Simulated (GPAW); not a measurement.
# GaN: second-harmonic generation and kin

How strongly does GaN double the frequency of light? The cell comes from an older database entry, whose edges can differ from later determinations, mostly by under a per cent.

Calculated with GPAW 26.7.0; DFT, PBE, plane-wave PAW (GPAW data sets), scalar-relativistic, independent-particle second-harmonic generation.

The database entry behind the starting cell differs from later determinations by our own check (about 0.3 % short, ideal inner coordinate), so it need not match the best structure at ambient conditions.

### 1. Set-up

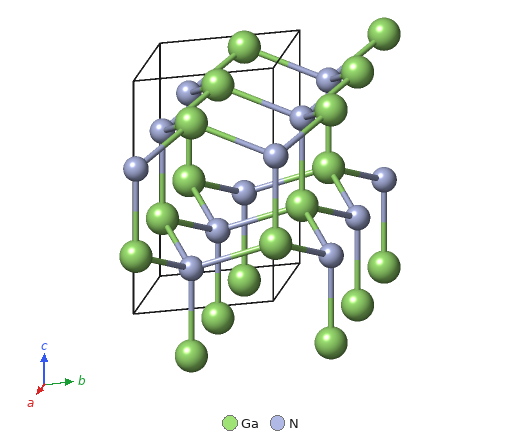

The cell as given, slightly off an axis (gallium green, nitrogen light blue). 3×2×1 cells are drawn. Some periodic images of atoms are drawn too.

### 2. Ground state

First the ground state: is it a metal or has it a gap?

This step: DFT, PBE, plane-wave PAW (GPAW data sets), scalar-relativistic, ground state (GPAW 26.7.0).

Input file gs.py:

```python
from ase import Atoms
from ase.dft.bandgap import bandgap
from gpaw import GPAW, PW, FermiDirac

atoms = Atoms(['Ga', 'Ga', 'N', 'N'],
              cell=[[3.179999999980, 0.000000000000, 0.000000000000],
                    [-1.589999999990, 2.753960784017, 0.000000000000],
                    [0.000000000000, 0.000000000000, 5.166000000000]],
              scaled_positions=[[0.666666666667, 0.333333333333, 0.500000000000],
                                [0.333333333333, 0.666666666667, 0.000000000000],
                                [0.666666666667, 0.333333333333, 0.875000000000],
                                [0.333333333333, 0.666666666667, 0.375000000000]],
              pbc=[True, True, True])
atoms.calc = GPAW(mode=PW(500), xc='PBE', kpts={'size': (8, 8, 5), 'gamma': True},
                  occupations=FermiDirac(0.05), maxiter=150, txt='gs.txt')
print('energy (eV)', atoms.get_potential_energy())
print('Fermi level (eV)', atoms.calc.get_fermi_level())
print('valence electrons', atoms.calc.get_number_of_electrons())
print('gap (eV)', bandgap(atoms.calc, output=None)[0])
print('direct gap (eV)', bandgap(atoms.calc, direct=True, output=None)[0])
atoms.calc.write('gs.gpw')
```

The run is started by

```sh
OMP_NUM_THREADS=1 python gs.py
```

Numbers of over 12 decimals in the logs are rounded to 6 here.

Log:

```text
__  _  _
 | _ |_)|_||  |
 |__||  | ||/\| - 26.7.0

Versions:
  Python: 3.12.14
  ASE:    3.29.0
  Numpy:  2.5.5
  Scipy:  1.18.1
  Libxc:  7.0.0

Input parameters:
  mode=PW(ecut=500.0),
  kpts=MonkhorstPack(size=(8, 8, 5), gamma=True),
  maxiter=150,
  occupations=Occupations(name='fermi-dirac', width=0.05, fixmagmom=False),
  xc=XC(name='PBE')

Diagonalizing LCAO Hamiltonian
Converting LCAO to pw mode

           N

[...]
|          1 |        -7.144 |     2.000 |
|          2 |        -0.523 |     2.000 |
[...]
|         12 |        16.578 |     0.000 |
|         13 |        17.518 |     0.000 |

Gap: 1.943 eV
Transition (v -> c):
  (s=0, k=0, n=7, [0.00, 0.00, 0.00]) -> (s=0, k=0, n=8, [0.00, 0.00, 0.00])
No difference between direct/indirect transitions

--- standard output ---
energy (eV) -22.959600
Fermi level (eV) 7.585693
valence electrons 16.0
gap (eV) 1.943046
direct gap (eV) 1.943046
[key lines of the parts left out:]
Converged in 9 steps
Free energy:     -22.959600
dipole moment: (-0.000054, -0.000022, -11.563184)  # |e|*Ang
```

It took 11 s on 1 thread of Arm Neoverse V2, shared host; peak memory 0.15 GiB.

Read-outs, printed or worked out from the files:

| Property | Result |
| --- | --- |
| energy | -22.96 eV |
| Fermi energy | 7.586 eV |
| gap on the k-mesh | 1.943 eV |
| direct gap on the mesh | 1.943 eV |
| electrons | 16 |

There is a gap, 1.94 eV on this mesh (points off the mesh can give less).

### 3. Momentum matrix elements

Second-order sums need momentum matrix elements between all pairs of bands on a mesh that isn't folded by the point group.

This step: DFT, PBE, plane-wave PAW (GPAW data sets), scalar-relativistic, bands at fixed density, momentum matrix elements (GPAW 26.7.0).

Input file nlo.py:

```python
from ase.dft.bandgap import bandgap
from gpaw import GPAW, FermiDirac
from gpaw.nlopt.matrixel import make_nlodata

calc = GPAW('gs.gpw').fixed_density(kpts={'size': (10, 10, 6), 'gamma': False}, nbands=34, convergence={'bands': 28},
                                    occupations=FermiDirac(0.001), symmetry={'point_group': False, 'time_reversal': True}, txt='nlo.txt')
print('gap (eV)', bandgap(calc, output=None)[0])
print('direct gap (eV)', bandgap(calc, direct=True, output=None)[0])
print('top band over the Fermi level (eV)', min(calc.get_eigenvalues(kpt=k)[27] for k in range(len(calc.get_ibz_k_points()))) - calc.get_fermi_level())
calc.write('nlo.gpw', mode='all')
make_nlodata('nlo.gpw', ni=0, nf=28).write('mml.npz')
```

The run is started by

```sh
OMP_NUM_THREADS=1 python nlo.py
```

Log:

```text
Diagonalizing LCAO Hamiltonian
Converting LCAO to pw mode
convergence criteria:
- Maximum integral of absolute [eigenst]ate change: 4e-08 eV^2 / valence electron
maximum number of iterations: 150

SCF iterations
|iter     |      energy | eigst |  dens |
|iter:   1||             | +2.87 |       |
|iter:   2||             | +1.16 |       |
|iter:   3||             | -0.64 |       |
|iter:   4||             | -2.02 |       |
|iter:   5||             | -3.53 |       |
|iter:   6||             | -4.94 |       |
|iter:   7||             | -6.50 |       |
[...]
Versions:
  Python: 3.12.14
  ASE:    3.29.0
  Numpy:  2.5.5
  Scipy:  1.18.1
  Libxc:  7.0.0

Input parameters:
  mode=PW(ecut=500.0),
  convergence={'bands': 28},
  gpts=array([18, 18, 27]),
  kpts=MonkhorstPack(size=(10, 10, 6), gamma=False),
  maxiter=150,
  nbands=34,
  occupations=Occupations(name='fermi-dirac', width=0.001, fixmagmom=False),
  parallel={},
  symmetry=Symmetry(point_group=False),
  xc=XC(name='PBE')

--- standard output ---
gap (eV) 2.431321
direct gap (eV) 2.431321
top band over the Fermi level (eV) 21.952839
At least 0.02 GB of memory is required on master.
Calculating momentum matrix elements for spin channel 0.
12.742138s |----------------------------------------| Time: 6.282s
```

It took 2.6 min on 1 thread; peak memory 0.46 GiB.

This step gave:

| Property | Result |
| --- | --- |
| direct gap on the mesh | 2.431 eV |

### 4. Second-harmonic generation

The second-order response, which needs sums over three bands.

This step: DFT, PBE, plane-wave PAW (GPAW data sets), scalar-relativistic, independent-particle second-harmonic generation (GPAW 26.7.0).

Input file shg.py:

```python
import numpy as np
from gpaw.mpi import world
from gpaw.nlopt.basic import NLOData
from gpaw.nlopt.shg import get_shg

nlodata = NLOData.load('mml.npz', comm=world)
w = np.linspace(0.05, 6, 121)
for pol in ['xxz', 'zxx', 'zzz']:
    x = get_shg(nlodata, freqs=w, eta=0.05, pol=pol, eshift=0, gauge='lg', out_name=f'shg_{pol}.npy')
    np.savetxt(f'shg_{pol}.txt', np.c_[w, x[1].real * 1e12, x[1].imag * 1e12], fmt='%.5g', header='eV, Re and Im chi(2) in pm/V')
```

The run is started by

```sh
OMP_NUM_THREADS=1 python shg.py
```

Log:

```text

--- standard output ---
Calculating SHG spectrum (in 1 cores).
Calculation in the lg gauge for element xxz.
At least 64.60 MB of memory is required.
49.343848s |----------------------------------------| Time: 24.601s

Calculating SHG spectrum (in 1 cores).
Calculation in the lg gauge for element zxx.
At least 64.60 MB of memory is required.
49.795818s |----------------------------------------| Time: 24.814s

Calculating SHG spectrum (in 1 cores).
Calculation in the lg gauge for element zzz.
At least 64.60 MB of memory is required.
49.868989s |----------------------------------------| Time: 24.858s
```

It took 75 s on 1 thread; peak memory 0.11 GiB.

Read-outs, printed or worked out from the files:

| Property | Result |
| --- | --- |
| largest chi(2) component at low energy | 15.48 pm/V |
| largest chi(2) at a resonance | 286.1 pm/V |

Sum at mesh points, not converged in k. Table of |χ(2)(−2ω;ω,ω)| by pump photon energy:

```
pump photon energy (eV)  xxz (pm/V)  zxx (pm/V)  zzz (pm/V)
                    0.5        11.4        7.85        16.6
                    1.0        16.1        4.23        23.8
                    1.5        12.6        52.2        9.64
                    2.0        13.0        10.5        13.8
                    2.5        14.0        18.7        45.6
                    3.0        27.8        58.6        71.3
                    3.5        27.8        47.4        59.0
                    4.0        44.8        72.1        81.0
                    4.5        36.3        71.6        97.5
                    5.0        58.4        80.0        98.6
                    5.5        37.9        98.2         151
                    6.0        52.2        34.8        49.8
```

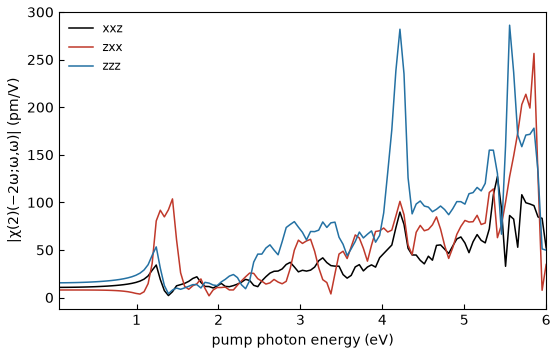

|χ(2)(−2ω;ω,ω)|, plotted against pump photon energy.

### 5. Outcome

```yaml
largest_chi_2_component_at_low_energy_second_harmonic_generation_zzz: 15.5 pm/V
```

**Reading.** The largest component at low energy is 15.5 pm/V; the highest resonance of the components run reaches 286 pm/V on the program's fine grid, a height that hangs on mesh and broadening. Heights and fine structure depend on the k-mesh and the broadening typed. These are independent-particle sums without local fields or excitons, and a gap that is too small makes χ(2) too large. Far below the gap xxz and zxx should agree (Kleinman symmetry); they don't here, so these values are doubtful. Second-order sums converge slowly in k, and this mesh is coarse, so single components can be off by a large factor. Besides steps told in other documents, this task had 1 run with a known fault of program or setting; those not told in a step above aren't shown.

[Machine, clock and banner lines and Python warnings are left out of the logs.]

[Logs are printed without paths, hosts, clocks, repeated set-up lines and the standing remarks that a program may print on its own settings, such as how far it seeks lower states.]

[Hosts, paths, dates, database ids (printed as entryN), source tags and the programs' standing remarks are cut or masked in the printed files.]
